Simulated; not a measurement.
# Phonons of EuS

EuS (space group Fm3̄m, No. 225), a = 5.874 Å. Frequencies computed with PBEsol+U by density-functional perturbation theory on 4 × 4 × 4 wavevectors, at the computed lattice constants. Acoustic and optical branches have colours of their own. The density of states beside it is slightly smoothed.

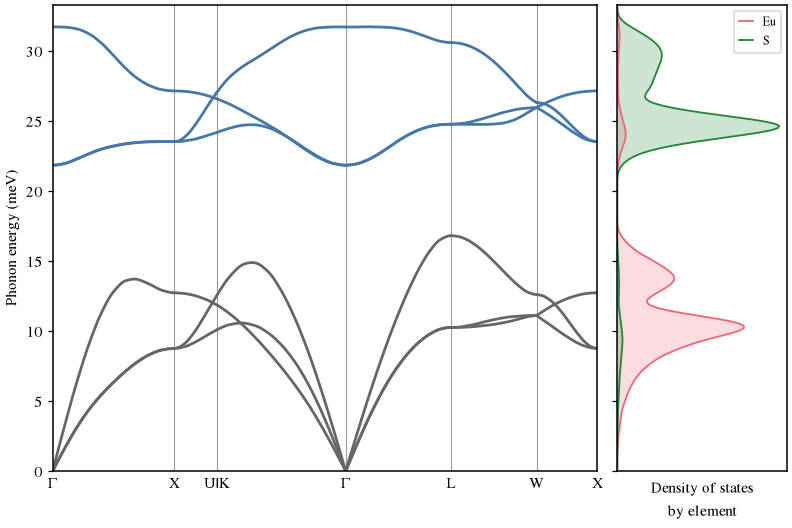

Six branches are drawn, three for each of the two atoms of the primitive cell. Between 16.8 and 21.8 meV there are no modes; this gap parts the acoustic from the optical branches. Under the gap Eu carries about 95 % of the kinetic energy, over it S carries about 95 %. The zero-point energy comes to 27.6 meV per atom.

| point | frequencies (meV) |
| --- | --- |
| Γ | 0.0 (3×), 21.8 (2×), 31.7 |
| X | 8.8 (2×), 12.7, 23.5 (2×), 27.2 |
| U, K | 10.1, 11.9, 12.6, 24.2, 26.6, 27.1 |
| L | 10.3 (2×), 16.8, 24.8 (2×), 30.6 |
| W | 11.1 (2×), 12.6, 26.0 (2×), 26.3 |

The run is spin-polarised and ferromagnetic; other magnetic orders weren't compared here.

The run (DFPT phonons, PBEsol+U, spin-polarised, EuS, 2 atoms, k-mesh 12×12×12, cutoff 420 eV, q-mesh 4×4×4) took 6.1 min on 4 threads of Intel Xeon 6975P-C (Granite Rapids), shared host.
